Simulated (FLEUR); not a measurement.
# EuS: which magnetic order is lowest, part 2 of 3

Aim: find out whether EuS carries moments, and which collinear order costs least.

FLEUR MaX-R8.1; PBE with U = 6.7 eV, J = 0.7 eV on Eu f; all-electron FLAPW, Dirac cores, scalar-relativistic bands.

So far, largest spin moment in the muffin-tin sphere (μB): step 2 (order 1, typed as ferro +) 6.94.

The database entry behind the starting cell differs from later determinations by our own check (0.1 to 0.3 % short, probably kX units), so it need not match the best structure at ambient conditions.

**3. Order 2, typed as antiferro q=(0,1/2,1/2) +-**

Reversing part of the moments tests the sign of the couplings between them.

The cell is doubled to 4 atoms to hold this order. The mesh is halved along the doubled vector, so that both cells sample the same points. The k list default-1 (kpts.xml, not shown) is a Γ-centred 6×3×6 mesh.

Contents of inp.xml:

```
<?xml version="1.0" encoding="UTF-8" standalone="no"?>
<fleurInput fleurInputVersion="0.39">
   <comment>
      EuS
   </comment>
   <calculationSetup>
      <cutoffs Kmax="3.6" Gmax="10.8" GmaxXC="10.8" numbands="0"/>
      <scfLoop itmax="130" minDistance="0.0001" maxIterBroyd="15" imix="Anderson" alpha="0.05" precondParam="0.0" spinf="2.0" sdNocoIR="T"/>
      <coreElectrons ctail="T" frcor="F" kcrel="0" coretail_lmax="0"/>
      <xcFunctional name="pbe" relativisticCorrections="F"/>
      <magnetism jspins="2"/>
      <soc l_soc="F" theta="0.0" phi="0.0" spav="F"/>
      <expertModes spex="0" secvar="F"/>
      <geometryOptimization l_f="F" forcealpha="1.0" forcemix="BFGS" epsdisp="0.00001" epsforce="0.00001"/>
      <ldaU l_linMix="F" mixParam="0.05" spinf="1.0"/>
   </calculationSetup>
   <cell>
      <bzIntegration valenceElectrons="46.0" mode="hist" fermiSmearingEnergy="0.00293995">
         <kPointListSelection listName="default-1"/>
         <xi:include xmlns:xi="http://www.w3.org/2001/XInclude" href="kpts.xml"> </xi:include>
      </bzIntegration>
      <xi:include xmlns:xi="http://www.w3.org/2001/XInclude" href="sym.xml"> </xi:include>
      <bulkLattice scale="1.0">
         <bravaisMatrix>
            <row-1>    0.0000000000000000     5.6285492621210995     5.6285492621210995</row-1>
            <row-2>   11.2570985242421990     0.0000000000000000    11.2570985242421990</row-2>
            <row-3>   11.2570985242421990     5.6285492621210995     5.6285492621210995</row-3>
         </bravaisMatrix>
      </bulkLattice>
   </cell>
   <atomSpecies>
      <species name="Europium (7.000" element="Eu" atomicNumber="63">
         <mtSphere radius="2.8" gridPoints="925" logIncrement="0.014"/>
         <atomicCutoffs lmax="10" lnonsphr="8"/>
         <electronConfig flipSpins="F">
            <coreConfig>(1s1/2) (2s1/2) (2p1/2) (2p3/2) (3s1/2) (3p1/2) (3p3/2) (4s1/2) (3d3/2) (3d5/2) (4p1/2) (4p3/2) (4d3/2) (4d5/2)</coreConfig>
            <valenceConfig>(5s1/2) (5p1/2) (5p3/2) (6s1/2) (4f5/2) (4f7/2)</valenceConfig>
            <stateOccupation state="(4f5/2)" spinUp="3.0" spinDown="0.0"/>
            <stateOccupation state="(4f7/2)" spinUp="4.0" spinDown="0.0"/>
         </electronConfig>
         <energyParameters s="6" p="6" d="5" f="4"/>
         <ldaU l="3" U="6.7" J="0.7" l_amf="F"/>
         <lo type="SCLO" l="0" n="5" eDeriv="0"/>
         <lo type="SCLO" l="1" n="5" eDeriv="0"/>
      </species>
      <species name="Europium (-7.000" element="Eu" atomicNumber="63">
         <mtSphere radius="2.8" gridPoints="925" logIncrement="0.014"/>
         <atomicCutoffs lmax="10" lnonsphr="8"/>
         <electronConfig flipSpins="F">
            <coreConfig>(1s1/2) (2s1/2) (2p1/2) (2p3/2) (3s1/2) (3p1/2) (3p3/2) (4s1/2) (3d3/2) (3d5/2) (4p1/2) (4p3/2) (4d3/2) (4d5/2)</coreConfig>
            <valenceConfig>(5s1/2) (5p1/2) (5p3/2) (6s1/2) (4f5/2) (4f7/2)</valenceConfig>
            <stateOccupation state="(4f5/2)" spinUp="0.0" spinDown="3.0"/>
            <stateOccupation state="(4f7/2)" spinUp="0.0" spinDown="4.0"/>
         </electronConfig>
         <energyParameters s="6" p="6" d="5" f="4"/>
         <ldaU l="3" U="6.7" J="0.7" l_amf="F"/>
         <lo type="SCLO" l="0" n="5" eDeriv="0"/>
         <lo type="SCLO" l="1" n="5" eDeriv="0"/>
      </species>
      <species name="Sulfur (S)" element="S" atomicNumber="16">
         <mtSphere radius="2.17" gridPoints="717" logIncrement="0.016"/>
         <atomicCutoffs lmax="8" lnonsphr="6"/>
         <electronConfig flipSpins="F">
            <coreConfig>(1s1/2) (2s1/2) (2p1/2) (2p3/2)</coreConfig>
            <valenceConfig>(3s1/2) (3p1/2) (3p3/2)</valenceConfig>
            <stateOccupation state="(3p1/2)" spinUp="0.666667" spinDown="0.666667"/>
            <stateOccupation state="(3p3/2)" spinUp="1.333333" spinDown="1.333333"/>
         </electronConfig>
         <energyParameters s="3" p="3" d="3" f="4"/>
      </species>
   </atomSpecies>
   <atomGroups>
      <atomGroup species="Europium (7.000">
         <relPos label="                   1">.0000000000 .0000000000 .0000000000</relPos>
         <force calculate="T" relaxXYZ="TTT"/>
      </atomGroup>
      <atomGroup species="Europium (-7.000">
         <relPos label="                   2">.0000000000 1.000/2.000 .0000000000</relPos>
         <force calculate="T" relaxXYZ="TTT"/>
      </atomGroup>
      <atomGroup species="Sulfur (S)">
         <relPos label="                   3">1.000/2.000 .0000000000 1.000/2.000</relPos>
         <force calculate="T" relaxXYZ="TTT"/>
      </atomGroup>
      <atomGroup species="Sulfur (S)">
         <relPos label="                   4">1.000/2.000 1.000/2.000 1.000/2.000</relPos>
         <force calculate="T" relaxXYZ="TTT"/>
      </atomGroup>
   </atomGroups>
   <output dos="F" band="F" slice="F">
      <bandDOS minEnergy="-.5*Htr" maxEnergy="0.5*Htr" sigma="0.015" storeEVData="T"/>
      <plotting iplot="0" polar="F">
         <plot TwoD="T" vec1="  1.0  0.0  0.0" vec2="  0.0  1.0  0.0" vec3="  0.0  0.0  1.0" zero="  0.0  0.0  0.0" file="plot"/>
      </plotting>
      <moessbauerParams electricFieldGradient="F" isomerShift="F" coreHyperfine="F" valenceHyperfine="F"/>
   </output>
</fleurInput>
```

Contents of crystal.txt:

```
EuS
&input film=F cartesian=F /
0.00000000000  2.97850000000  2.97850000000
5.95700000000  0.00000000000  5.95700000000
5.95700000000  2.97850000000  2.97850000000
1.8897261246
1.0 1.0 1.0

4
63 0.00000000000  0.00000000000  0.00000000000 : 7.000
63 0.00000000000  0.50000000000  0.00000000000 : -7.000
16 0.50000000000  0.00000000000  0.50000000000
16 0.50000000000  0.50000000000  0.50000000000

&kpt div1=6 div2=3 div3=6 gamma=T /
```

Command:

```console
OMP_NUM_THREADS=1 inpgen -f crystal.txt > inpgen.log  # inp.xml is then edited as shown
OMP_NUM_THREADS=1 mpirun -n 4 fleur_MPI > fleur.log
```

Output:

```text
[banner, memory and clock lines left out]
Welcome to FLEUR        (www.flapw.de)
      MaX-Release 8.1          (www.max-centre.eu)

 ========== k-point set info ==========
 Selected k-point list: default-1
 k-point list type: mesh
 0 x 0 x 0
 Number of k points: 36

 ------------Calculation Setup---------------------------
 Number of PE/node        :            4
 Number of OMP-threads    :            1
 k-points in parallel     :            4
 pe's per k-point         :            1
 No of k-point loops      :            9
 Eigenvalue solver        :       lapack
 Number of basis functions:          601
 Approximate size of matrices (H+S) per k-point:         0.005 GB
 Iteration:     1   Distance:       6.66583439 me/bohr^3
 Iteration:     2   Distance:       5.91863549 me/bohr^3
 Iteration:     3   Distance:       2.79061329 me/bohr^3
 Iteration:     4   Distance:       2.06358177 me/bohr^3
 Iteration:     5   Distance:       1.43294459 me/bohr^3
 Iteration:     6   Distance:       0.32490207 me/bohr^3
 Iteration:     7   Distance:       0.28465112 me/bohr^3
 Iteration:     8   Distance:       0.04839367 me/bohr^3
 Iteration:     9   Distance:       0.03413312 me/bohr^3
 Iteration:    10   Distance:       0.00915403 me/bohr^3
 Iteration:    11   Distance:       0.00403813 me/bohr^3
 Iteration:    12   Distance:       0.00098430 me/bohr^3
 Iteration:    13   Distance:       0.00063719 me/bohr^3
 Iteration:    14   Distance:       0.00045002 me/bohr^3
 Iteration:    15   Distance:       0.00005273 me/bohr^3

 ********************************************************************
 Run finished successfully
 Stop message:
   all done
 ********************************************************************

--- out.xml (last complete iteration) ---
<iteration numberForCurrentRun="   15" overallNumber="   15">
         [... left out ...]
         <bandgap value="1.0878773928" units="eV"/>
         <sumValenceSingleParticleEnergies value="-5.6952982677" units="Htr"/>
         <FermiEnergy value="0.2439967086" units="Htr"/>
         <valenceDensity>
            <mtCharges spin="1">
               <mtCharge atomType="1" total="11.0482555" s="1.0411404" p="2.9366363" d="0.1769707" f="6.8903938"/>
               <mtCharge atomType="2" total="4.1102002" s="1.0333831" p="2.9084997" d="0.1458555" f="0.0193278"/>
               <mtCharge atomType="3" total="2.2520852" s="0.7499831" p="1.4958093" d="0.0054160" f="0.0006959"/>
               <mtCharge atomType="4" total="2.2308704" s="0.7480294" p="1.4747061" d="0.0070525" f="0.0008579"/>
            </mtCharges>
            <mtCharges spin="2">
               <mtCharge atomType="1" total="4.1102002" s="1.0333831" p="2.9084997" d="0.1458555" f="0.0193278"/>
               <mtCharge atomType="2" total="11.0482555" s="1.0411404" p="2.9366363" d="0.1769707" f="6.8903938"/>
               <mtCharge atomType="3" total="2.2308704" s="0.7480294" p="1.4747061" d="0.0070525" f="0.0008579"/>
               <mtCharge atomType="4" total="2.2520852" s="0.7499831" p="1.4958093" d="0.0054160" f="0.0006959"/>
            </mtCharges>
            <spinDependentCharge spin="1" total="23.0000000" interstitial="3.3585886" mtSpheres="19.6414114"/>
            <spinDependentCharge spin="2" total="23.0000000" interstitial="3.3585886" mtSpheres="19.6414114"/>
            <totalCharge value="46.0000000000"/>
         </valenceDensity>
         [... left out ...]
         <magneticMomentsInMTSpheres units="muBohr">
            <globalMagMoment atomType="1" vec="0.00000   0.00000   6.93806"/>
            <localMagMoment atomType="1" vec="0.00000   0.00000   6.93806"/>
            <globalMagMoment atomType="2" vec="0.00000   0.00000  -6.93806"/>
            <localMagMoment atomType="2" vec="0.00000   0.00000  -6.93806"/>
            <globalMagMoment atomType="3" vec="0.00000   0.00000   0.02121"/>
            <localMagMoment atomType="3" vec="0.00000   0.00000   0.02121"/>
            <globalMagMoment atomType="4" vec="0.00000   0.00000  -0.02121"/>
            <localMagMoment atomType="4" vec="0.00000   0.00000  -0.02121"/>
         </magneticMomentsInMTSpheres>
         [... left out ...]
         <totalEnergy value="   -22503.6546616233" units="Htr">
            <sumOfEigenvalues value="   -13793.5056531729">
               <coreElectrons value="-13787.8103549052"/>
               <valenceElectrons value="-5.6952982677"/>
            </sumOfEigenvalues>
            <densityCoulombPotentialIntegral value="-37493.1565768281"/>
            <densityEffectivePotentialIntegral value="-38196.7816082709"/>
            <chargeDenXCDenIntegral value="-538.9227514065"/>
            <FockExchangeEnergyValence value="0.0000000000"/>
            <FockExchangeEnergyCore value="0.0000000000"/>
         [... left out ...]
            <dftUCorrection value="-1.4955323422"/>
            <tkbTimesEntropy value="0.0000031093"/>
            <freeEnergy value="-22503.6546647326"/>
            <extrapolationTo0K value="-22503.6546631780"/>
         </totalEnergy>
         [... left out ...]
         <ldaUDensityMatrixConvergence>
            <distance spin="1" distance="0.000001"/>
            <distance spin="2" distance="0.000001"/>
         </ldaUDensityMatrixConvergence>
         <densityConvergence units="me/bohr^3">
            <chargeDensity spin="1" distance="0.0000277065"/>
            <chargeDensity spin="2" distance="0.0000277065"/>
            <overallChargeDensity distance="0.0000527270"/>
            <spinDensity distance="0.0000170431"/>
         </densityConvergence>
      </iteration>
```

Wall time 54 s (4 MPI ranks of Intel Xeon Platinum 8488C (Sapphire Rapids), shared host); peak memory 0.49 GiB; 3.6 min of CPU time.

Spin moment in the muffin-tin sphere by atom:

```tsv
atom	spin moment in the muffin-tin sphere (μB)
Eu1	6.94
Eu2	-6.94
S3	0.02
S4	-0.02
```

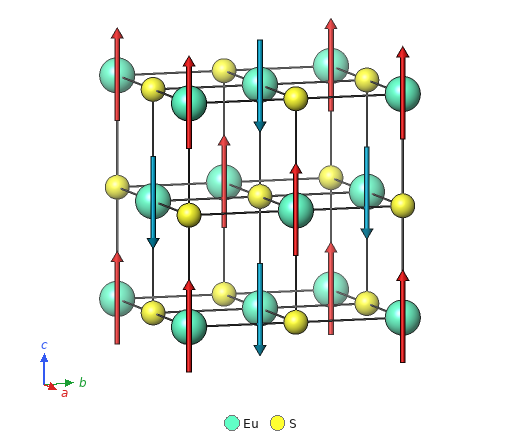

Spin moment in the muffin-tin sphere as arrows, the longest 6.94 μB. Up and down stand for the sign. Arrows give size and sign along the axis of quantisation, drawn up and down the page. The two directions have two colours. Some periodic images of atoms are drawn too.

Read from the output:

| Quantity | Value |
| --- | --- |
| free energy | -612355.6390 eV |
| program's band gap on this mesh (in a metal only a level spacing) | 1.088 eV |
| magnetization | 0 μB |
| final state | antiferromagnetic |

It lies 5.50 meV a seeded atom over the first start, and its largest moment is 6.94 μB against 6.94 μB.

**4. Order 3, typed as antiferro q=(0,0,1/2) +-**

Reversing part of the moments tests the sign of the couplings between them.

This order needs a doubled cell of 4 atoms. The mesh is halved along the doubled vector, so that both cells sample the same points. The k list default-1 (kpts.xml, not shown) is a Γ-centred 6×6×3 mesh.

Changes to inp.xml since step 3:

```diff
@@ -25,4 +25,4 @@
             <row-1>    0.0000000000000000     5.6285492621210995     5.6285492621210995</row-1>
-            <row-2>   11.2570985242421990     0.0000000000000000    11.2570985242421990</row-2>
-            <row-3>   11.2570985242421990     5.6285492621210995     5.6285492621210995</row-3>
+            <row-2>    5.6285492621210995     0.0000000000000000     5.6285492621210995</row-2>
+            <row-3>   11.2570985242421990    11.2570985242421990     0.0000000000000000</row-3>
          </bravaisMatrix>
@@ -77,3 +77,3 @@
       <atomGroup species="Europium (-7.000">
-         <relPos label="                   2">.0000000000 1.000/2.000 .0000000000</relPos>
+         <relPos label="                   2">.0000000000 .0000000000 1.000/2.000</relPos>
          <force calculate="T" relaxXYZ="TTT"/>
@@ -81,7 +81,4 @@
       <atomGroup species="Sulfur (S)">
-         <relPos label="                   3">1.000/2.000 .0000000000 1.000/2.000</relPos>
-         <force calculate="T" relaxXYZ="TTT"/>
-      </atomGroup>
-      <atomGroup species="Sulfur (S)">
-         <relPos label="                   4">1.000/2.000 1.000/2.000 1.000/2.000</relPos>
+         <relPos label="                   3">1.000/2.000 1.000/2.000 1.000/4.000</relPos>
+         <relPos label="                   4">1.000/2.000 1.000/2.000 -1.000/4.000</relPos>
          <force calculate="T" relaxXYZ="TTT"/>
```

Contents of crystal.txt:

```
EuS
&input film=F cartesian=F /
0.00000000000  2.97850000000  2.97850000000
2.97850000000  0.00000000000  2.97850000000
5.95700000000  5.95700000000  0.00000000000
1.8897261246
1.0 1.0 1.0

4
63 0.00000000000  0.00000000000  0.00000000000 : 7.000
63 0.00000000000  0.00000000000  0.50000000000 : -7.000
16 0.50000000000  0.50000000000  0.25000000000
16 0.50000000000  0.50000000000  0.75000000000

&kpt div1=6 div2=6 div3=3 gamma=T /
```

Output:

```text
[banner, memory and clock lines left out]
Welcome to FLEUR        (www.flapw.de)
      MaX-Release 8.1          (www.max-centre.eu)

 ========== k-point set info ==========
 Selected k-point list: default-1
 k-point list type: mesh
 0 x 0 x 0
 Number of k points: 36

 [... set-up left out ...]
 Iteration:     1   Distance:       6.66049470 me/bohr^3
 Iteration:     2   Distance:       5.91453983 me/bohr^3
 Iteration:     3   Distance:       2.78810268 me/bohr^3
 Iteration:     4   Distance:       2.06527150 me/bohr^3
 Iteration:     5   Distance:       1.42969257 me/bohr^3
[...]
[... left out ...]
            <freeEnergy value="-22503.6549169972"/>
            <extrapolationTo0K value="-22503.6549161941"/>
         </totalEnergy>
         [... left out ...]
         <ldaUDensityMatrixConvergence>
            <distance spin="1" distance="0.000001"/>
            <distance spin="2" distance="0.000001"/>
         </ldaUDensityMatrixConvergence>
         <densityConvergence units="me/bohr^3">
            <chargeDensity spin="1" distance="0.0000257049"/>
            <chargeDensity spin="2" distance="0.0000257161"/>
            <overallChargeDensity distance="0.0000491249"/>
            <spinDensity distance="0.0000151944"/>
         </densityConvergence>
      </iteration>
```

Elapsed: 47 s, on 4 MPI ranks; peak memory 0.46 GiB; 3.2 min of CPU time.

Spin moment in the muffin-tin sphere by atom:

```tsv
atom	spin moment in the muffin-tin sphere (μB)
Eu1	6.95
Eu2	-6.95
S3	0.00
S4	0.00
```

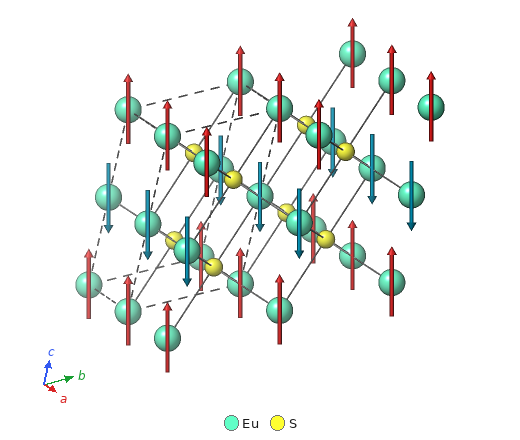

Spin moment in the muffin-tin sphere as arrows, the longest 6.95 μB. Up and down stand for the sign. Arrows give size and sign along the axis of quantisation, drawn up and down the page. The two directions have two colours. Bonds to atoms that aren't drawn are left out. 2×2×1 cells are drawn. Some periodic images of atoms are drawn too.

This step gave:

| Property | Result |
| --- | --- |
| free energy | -612355.6459 eV |
| program's band gap on this mesh (in a metal only a level spacing) | 1.187 eV |
| magnetization | 0 μB |
| final state | antiferromagnetic |

It lies 2.06 meV a seeded atom over the first start, and its largest moment is 6.95 μB against 6.94 μB.

**5. Ranking**

Free energies are divided by the number of seeded atoms, so that cells of unlike size compare. Wavevectors q in the names are fractions of the primitive cell's reciprocal vectors.

Orders:

```tsv
start	final state	typed order kept	energy over the lowest (meV a seeded atom)	largest sphere moment (μB)	net moment (μB a primitive cell)	mesh matched	CPU time (s)
ferro +	ferromagnetic, with opposed induced moments	yes	0	6.943	7	yes	42.24
antiferro q=(0,1/2,1/2) +-	antiferromagnetic	yes	5.496	6.938	0	yes	213.3
antiferro q=(0,0,1/2) +-	antiferromagnetic	yes	2.064	6.948	0	yes	189.1
```

(Part 2 of 3 ends here.)

[Logs and program files are shortened in this print: banners, set-up blocks, solver, clock and traceback lines can be left out without a mark of their own.]

[Logs are printed without paths, hosts, clocks, repeated set-up lines and the standing remarks that a program may print on its own settings, such as how far it seeks lower states.]

[Hosts, paths, dates, database ids (printed as entryN), source tags and the programs' standing remarks are cut or masked in the printed files.]

[Where a cell is said to come from a database of computed structures, the database is the Materials Project.]
